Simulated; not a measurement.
**Ti: single-point calculation**

Ti (6 atoms in the cell), computed with DFT LDA, scalar-relativistic, plane waves, PAW, no spin polarisation.

The structure derives from an entry of the Crystallography Open Database. Figures and captions count atoms from 1; the log counts them from 0 in places.

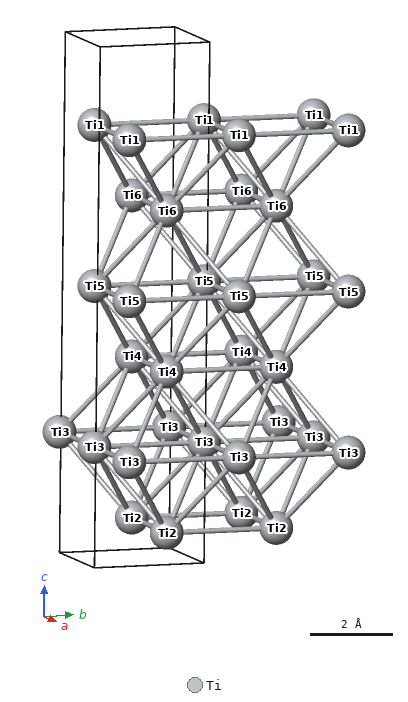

*The structure (ball-and-stick view of the cell of the calculation, repeated 2 × 2 × 1, seen slightly off an axis; atoms are numbered from 1 in the order of the input).*

Near neighbours in the crystal (not all of them lie inside the picture): Ti has 8 Ti at 2.83 Å; Ti has 12 Ti at 2.83 Å.

**The input**
```yaml
crystal:
  lattice:
    - [-2.000532714, -2.000532714, 0.0]
    - [2.000532714, -2.000532714, 0.0]
    - [-0.333422119, -0.333422119, 13.0031962838]
  atoms:
    - { symbol: Ti, position: [-0.1410259656, 0.0, 0.8461557938] }
    - { symbol: Ti, position: [0.4871817887, 0.5, 0.0769092677] }
    - { symbol: Ti, position: [-0.0384597622, 0.0, 0.2307585729] }
    - { symbol: Ti, position: [0.435898687, 0.5, 0.3846078781] }
    - { symbol: Ti, position: [-0.0897428639, 0.0, 0.5384571834] }
    - { symbol: Ti, position: [0.3846155852, 0.5, 0.6923064886] }
basis:
  ecutwfc: 520.0
kpoints:
  mp_grid: { grid: [15, 15, 4] }
hamiltonian:
  xc: lda
scf:
  occupations: { method: gaussian, width: 0.15 }
output:
  forces: true
  stress: true
  eigenvalues: true
```

Hardware: 2 threads of Intel Xeon @ 2.50GHz (Skylake/Cascade Lake), 32 GiB of memory available, shared host.

Run as:
```bash
dft run input.yaml --threads 2 --pin off --max-ram 4096MiB --backend cpu --events-out ev --progress --plain --runs-dir out
```

**The program's output**
```
Engine: dft, x86_64-unknown-linux-gnu
Pseudopotentials: kind: paw
Pseudopotential: Ti, paw, valence charge 12, recommended cutoff 420 eV (normal), Ti.paw
Functional definition: SPW92
  exchange = slater_x
  correlation = pw_c
Crystal: 6 atoms, lattice volume = 104.081 Å³
Basis set: ecut = 520 eV, 2837 PW (Γ)
Bands: 44, of which v1, the nominal top of the filled ones, is band 36 counted from 1 (35 counted from 0)
Symmetry: 4 space group operations
Space group: P21/m (ITA 11), of the structure as read, at distance tolerance 4.7e-5 Å
k-points: 248 of 900
Non-local potential: Ti, projectors of the file, l = 0: 3, l = 1: 2, l = 2: 3, l = 3: 1
PAW form: soft (Blöchl's): semilocal exchange-correlation on the pseudo side does not see the compensation charge
PAW frozen core: Ti, regenerated for the run's functional, and the local potential with it (the file was generated under x = pbe(κ = 0.804, μ = 0.2195149727645171), c = pbe(β = 0.06672455060314922))
PAW one-centre angular grid: Ti, 590 points (default); XC on 64 Gauss nodes
Initial density: superposition of atomic densities (neutral atoms: chi_scale 0, normalization atom), corrected by the library's trained network
Initial wavefunctions: pseudopotential atomic-orbital guess
Functional: x = slater, c = lda
SCF iter   1: F=—  HF=-14701.105442 eV  |F-HF|=—  |Δ(HF+E_count)|=         —  Δρ=1.07e-2  dr2=1.46e0  ethr=1.77e-3  ⟨swp⟩=6.2  Hψ=43107  notcnv=0
preconditioner: auto → Kerker (q_TF=auto, 2.566 Å⁻¹)  [metal: Δε(μ)=0.004 eV  Ē_g=2.471 eV  σ=0.150 eV  W_gap=0.01  n_scr=30 (ndim 8)  ℏωp=17.8 eV  f_vac=0.000  D(μ)=8.06/eV (n_scr^D=102)]
SCF iter   2: F=—  HF=-14701.084403 eV  |F-HF|=—  |Δ(HF+E_count)|=   2.10e-2  Δρ=5.12e-3  dr2=3.57e-1  ethr=1.77e-3  ⟨swp⟩=1.0  Hψ=12898  notcnv=0  defer=1
SCF iter   3: F=—  HF=-14701.077319 eV  |F-HF|=—  |Δ(HF+E_count)|=   7.08e-3  Δρ=1.01e-3  dr2=2.13e-3  ethr=4.96e-4  ⟨swp⟩=1.0  Hψ=10767  notcnv=0  defer=1
SCF iter   4: F=—  HF=-14701.077028 eV  |F-HF|=—  |Δ(HF+E_count)|=   2.91e-4  Δρ=3.28e-4  dr2=2.87e-4  ethr=2.96e-6  ⟨swp⟩=2.0  Hψ=13317  notcnv=0  defer=1
SCF iter   5: F=—  HF=-14701.076996 eV  |F-HF|=—  |Δ(HF+E_count)|=   3.20e-5  Δρ=8.32e-5  dr2=1.91e-5  ethr=3.98e-7  ⟨swp⟩=2.2  Hψ=13702  notcnv=0  defer=1
SCF iter   6: F=—  HF=-14701.076997 eV  |F-HF|=—  |Δ(HF+E_count)|=   3.53e-7  Δρ=3.26e-5  dr2=1.92e-6  ethr=2.66e-8  ⟨swp⟩=2.0  Hψ=12972  notcnv=0  defer=1
SCF iter   7: F=—  HF=-14701.076996 eV  |F-HF|=—  |Δ(HF+E_count)|=   2.16e-7  Δρ=9.28e-6  dr2=1.61e-7  ethr=2.66e-9  ⟨swp⟩=2.0  Hψ=13555  notcnv=0  defer=1
SCF iter   8: F=-14701.076996 eV  HF=-14701.076996 eV  |F-HF|=2.67e-9  |Δ(HF+E_count)|=   1.29e-8  Δρ=1.91e-6  dr2=4.27e-9  ethr=1.39e-10  ⟨swp⟩=7.8  Hψ=38714  notcnv=0
the search or the solves at the SCF's close seem to have found levels that the self-consistency loop had missed (the run counts 1). By its estimate they hold under 1e-12 electrons; where the run keeps them, the occupations were computed again with them
SCF 1 converged in 8 iterations: F = -14701.076996 eV  dr2 = 4.27e-9
  greatest PAW one-centre occupation: 0.999 electrons in one spin orbital (limit 2), on the Ti atom at site 5 (counted from 0), in its partial waves of l = 0
SCF converged after 8 iterations
Free energy (F): -14701.076996 eV
Harris-Foulkes:  -14701.076996 eV  (|F-HF|=2.67e-9)
Internal energy: -14700.986203 eV  (E = F + TS)
E sigma→0 (E₀):  -14701.031600 eV
Entropy (-TS):   -0.090794 eV (-15.132 meV/atom)
Fermi energy:    12.940170 eV
--- Per-component energies (eV) ---
  E_band       = -946.903326
  E_kinetic    = 1639.058441
  E_local      = -5582.633483  (includes V_loc(G=0)·N_el)
  E_nonlocal   = 74.181478
  E_hartree    = 2342.396898
  E_xc         = -580.133157
  E_vxc        = -730.067708  (∫ρ·V_xc dr)
  E_paw        = -5995.311712  (= ΣΔE_a)
  E_vpaw       = -1032.239631  (= ΣTr[D̂ρ^β])
  E_aug_tail   = 0.000298  (compensation charges beyond the density's cutoff)
  E_ewald      = -6600.500666
  E_core_change = 1.955702  (= ΣΔE_core)
  E_smearing   = -0.090794  (= −TS)
  E_closure    = 0.000000  (closes the sum)
  Σ components = -14701.076996   (vs F -14701.076996, Δ=0.00e0)
--- Forces (eV/Å), atoms counted from 1 ---
  atom   1  Ti    -0.07469249    -0.07469249     0.34549313
  atom   2  Ti     0.07469249     0.07469249    -0.34549313
  atom   3  Ti    -0.02555440    -0.02555440    -0.42978301
  atom   4  Ti     0.00920587     0.00920587    -0.00057308
  atom   5  Ti    -0.00920587    -0.00920587     0.00057308
  atom   6  Ti     0.02555440     0.02555440     0.42978301
  max |Σ_I F_I| component: 5.55e-17 eV/Å
--- Stress (GPa, compression-positive) ---
       -4.842042      -0.037059       0.148324
       -0.037059      -4.842042       0.148324
        0.148325       0.148325      -5.411928
  P = ⅓ Tr σ = -5.0320 GPa (-50.320 kbar)
--- Band table (eV; the first three rows and the last of 248) ---
  k-point 0: bands = ["-43.2233", "-43.2175", "-43.0065", "-42.9493", "-42.8778", "-42.8162", "-19.9521", "-19.8804", "-19.7705", "-19.5439", "-19.5421", "-19.5406", "-19.5345", "-19.5265", "-19.3642", "-19.3641", "-19.3073", "-19.2932", "-19.2906", "-19.2018", "-19.1997", "-19.1461", "-19.1173", "-19.1172", "6.9422", "7.8969", "8.2334", "9.9536", "9.9695", "10.2184", "11.0817", "11.4338", "11.8813", "12.3769", "12.5719", "13.1249", "13.6587", "13.9296", "13.9400", "14.2957", "14.3324", "14.3582", "14.4596", "14.7067"]
  k-point 1: bands = ["-43.2232", "-43.2176", "-43.0065", "-42.9494", "-42.8777", "-42.8162", "-19.9448", "-19.8962", "-19.7573", "-19.5438", "-19.5417", "-19.5409", "-19.5350", "-19.5341", "-19.3641", "-19.3638", "-19.3029", "-19.2934", "-19.2909", "-19.2018", "-19.1995", "-19.1475", "-19.1173", "-19.1173", "6.9893", "7.6368", "8.5875", "9.6103", "10.0901", "10.2748", "11.0872", "11.4132", "11.9156", "12.3962", "12.5304", "13.1559", "13.6489", "13.9430", "13.9461", "14.2748", "14.2755", "14.3798", "14.5179", "14.7985"]
  k-point 2: bands = ["-43.2231", "-43.2177", "-43.0064", "-42.9495", "-42.8777", "-42.8162", "-19.9264", "-19.9215", "-19.7453", "-19.5442", "-19.5415", "-19.5412", "-19.5410", "-19.5355", "-19.3640", "-19.3636", "-19.2986", "-19.2935", "-19.2912", "-19.2017", "-19.1994", "-19.1489", "-19.1174", "-19.1173", "7.0580", "7.4582", "9.0312", "9.1944", "10.1064", "10.3161", "11.0931", "11.3938", "11.9509", "12.4174", "12.4860", "13.1856", "13.6381", "13.9524", "13.9592", "14.2255", "14.2604", "14.3539", "14.6441", "14.8531"]
  k-point 247: bands = ["-43.0943", "-43.0939", "-42.8084", "-42.8084", "-42.7933", "-42.7920", "-19.9905", "-19.9901", "-19.9780", "-19.9773", "-19.8357", "-19.8335", "-19.7217", "-19.7040", "-19.6761", "-19.6672", "-19.5689", "-19.5620", "-19.4506", "-19.4408", "-19.4114", "-19.4092", "-19.3795", "-19.3744", "10.2561", "10.2777", "10.7319", "10.7537", "11.1387", "11.1430", "11.2377", "11.2474", "11.5749", "11.5820", "12.2329", "12.2539", "13.0993", "13.1781", "14.2938", "14.3369", "15.0634", "15.1181", "15.7261", "15.7565"]
```

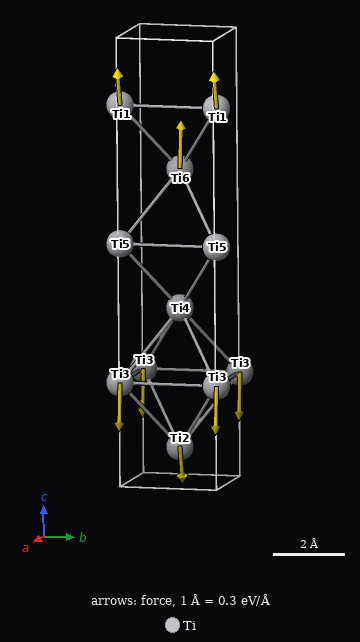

*Forces on the atoms as yellow arrows (ball-and-stick view of the cell of the calculation, seen slightly off an axis; atoms are numbered from 1 in the order of the input); the smallest are left out.*

The largest act on Ti3, Ti6 (0.43 eV/Å); Ti1, Ti2 (0.36 eV/Å). The geometry is not a stationary point of this energy.

**Key numbers**

```csv
quantity,value
outcome,converged
space group (tolerance 0.01 Å),P2₁/m (11)
electrons treated,72
free energy,−14701.0770 eV
Fermi energy,12.940 eV
gap on the k-point mesh,none (metallic)
pressure,−5.03 GPa
largest force (length of the vector),0.431 eV/Å
wall time,52 s (CPU time 1.7 min)
peak memory,1.2 GiB
```

**Remarks**

The cell is under a tension of 5.0 GPa at this level, so it is not at its equilibrium volume.
